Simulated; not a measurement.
# SnTe: electron bands

SnTe, cubic, space group Fm3̄m (No. 225), a = 6.414 Å. These bands were taken from a PBE calculation by the program (a plane-wave cutoff of 420 eV and 6 × 6 × 6 k-points). Dots are the computed points. Zero is the top of the valence band.

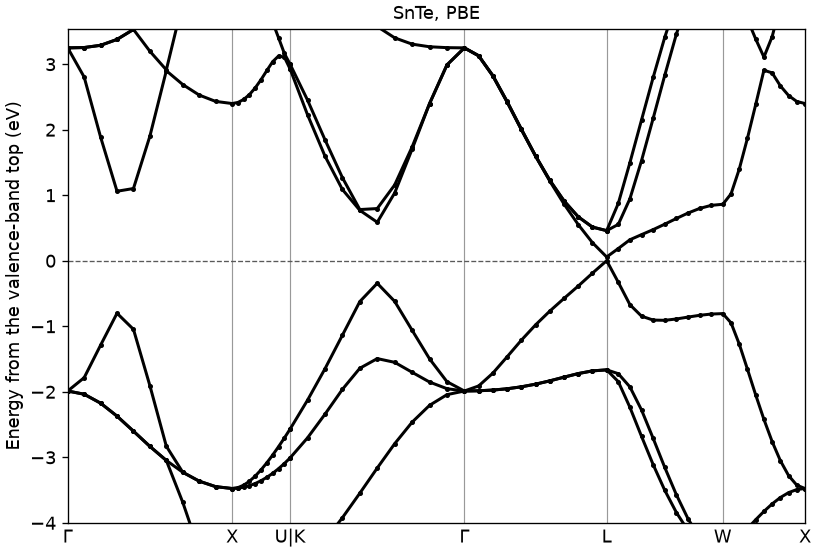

Both band edges lie at L on this path. The gap is 0.06 eV and direct on this path, to within 0.01 eV. The run leaves out spin–orbit coupling, which for Te and Sn splits and shifts bands noticeably.

| point | highest filled (eV) | lowest empty (eV) | difference (eV) |
| --- | --- | --- | --- |
| Γ | −1.99 | 3.25 | 5.24 |
| X | −3.48 | 2.40 | 5.88 |
| U | −2.57 | 2.92 | 5.49 |
| K | −2.57 | 2.92 | 5.49 |
| L | 0.00 | 0.06 | 0.06 |
| W | −0.81 | 0.86 | 1.67 |

Cost of the run (SCF and bands, PBE, SnTe, 2 atoms, k-mesh 6×6×6, cutoff 420 eV): 1.6 s of wall time on 1 × NVIDIA GB200 (shared by up to 2 runs) with 24 threads of Arm Neoverse V2, shared host.
